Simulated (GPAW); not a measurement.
# CsI: electron bands

CsI, cubic, space group Pm3̄m (No. 221), a = 4.567 Å. The bands below were computed with LDA in GPAW (a plane-wave cutoff of 450 eV). Dots are the computed points. Zero is the top of the valence band.

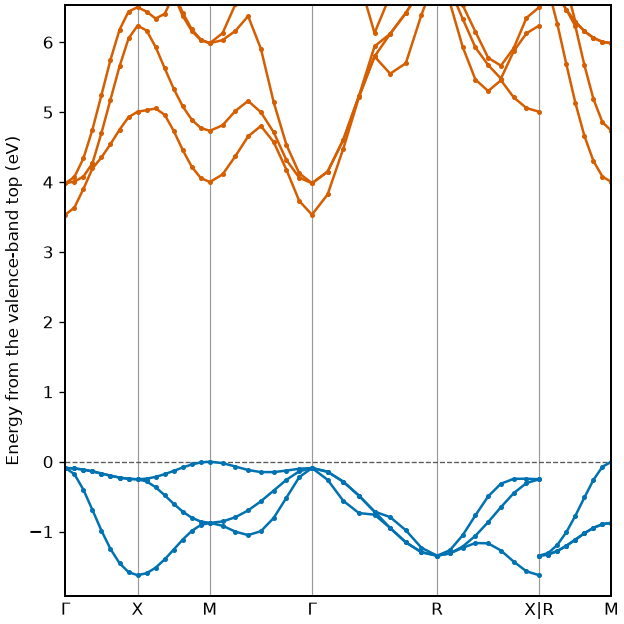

## Read from the plot

1. Where on the path is the highest filled state?
2. Where is the bottom of the conduction band?
3. Is the gap on this path direct, and how large is it?

## Answers

1. At M.
2. At Γ.
3. Indirect, 3.53 eV; the smallest vertical gap is 3.62 eV.

Gaps from LDA tend to fall short of measured ones, often by a third or more. Spin–orbit coupling is left out; with I in the crystal it would split and shift some of these bands, gaps included.

Wall times in the study that this comes from, which may hold more runs than are used here (GPAW, LDA, CsI, 2 atoms, cutoff 450 eV), all on 4 MPI ranks of Intel Xeon 6975P-C (Granite Rapids), shared host:

| run | k-mesh | wall time |
| --- | --- | --- |
| SCF | 6×6×6 | 4.3 s |
| bands | – | 5.5 s |

Each time is that of one step. Some steps read the files of earlier runs, which need not all be listed here.
